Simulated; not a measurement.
# MoSi₂: X-ray emission and the states behind it

MoSi₂ in the tetragonal space group I4/mmm, a = 3.200 Å and c = 7.861 Å. An r²SCAN calculation by the program (a plane-wave cutoff of 500 eV and 16 × 16 × 16 k-points); the density of states was taken on 28 × 28 × 28 k-points. Each emission line was made from the density of states around the emitting atom, broadened by 0.5 eV (Gaussian, full width), by the core hole's lifetime and by 0.05 eV more for each eV of depth, for the lifetime of the hole that is left in the band, without transition matrix elements; energies count from the Fermi level, not from the core level.

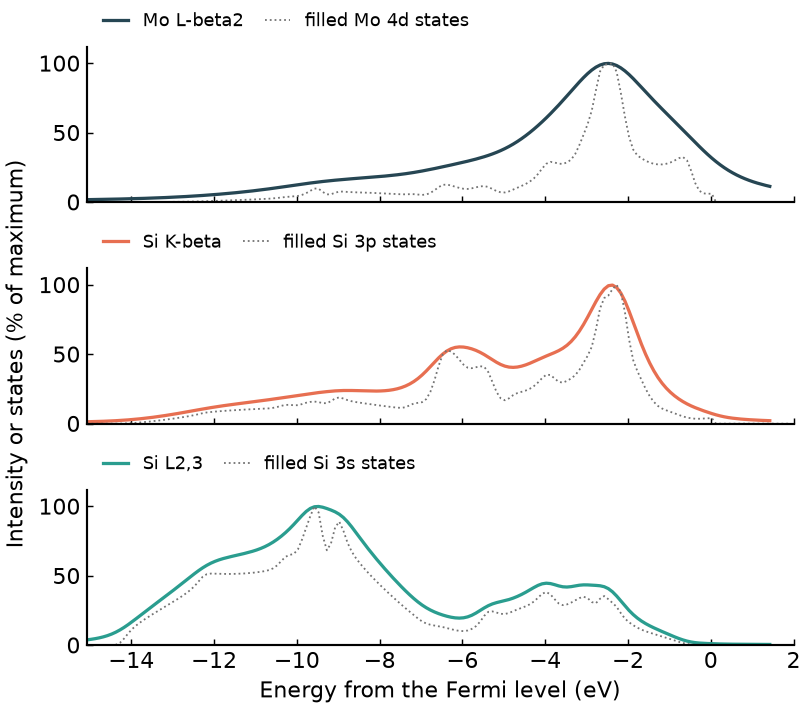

Maxima of at least 15 % of a line's height: Mo L-beta2 at −2.5 eV; Si K-beta at −6.0 eV (55 %) and −2.4 eV (100 %); Si L2,3 at −9.5 eV (100 %), −4.0 eV (45 %) and −3.0 eV (43 %). Each line shows only some of the states around its own atom: Mo L-beta2 the d states of Mo; Si K-beta the p states of Si; Si L2,3 the s and d states of Si (this run's projection holds Si 3s alone).

Run time: 54 s on 2 threads of Arm Neoverse V2, shared host (SCF, bands and DOS, r2SCAN, Si2Mo, 3 atoms, k-mesh 16×16×16, cutoff 500 eV, dense mesh 28×28×28).
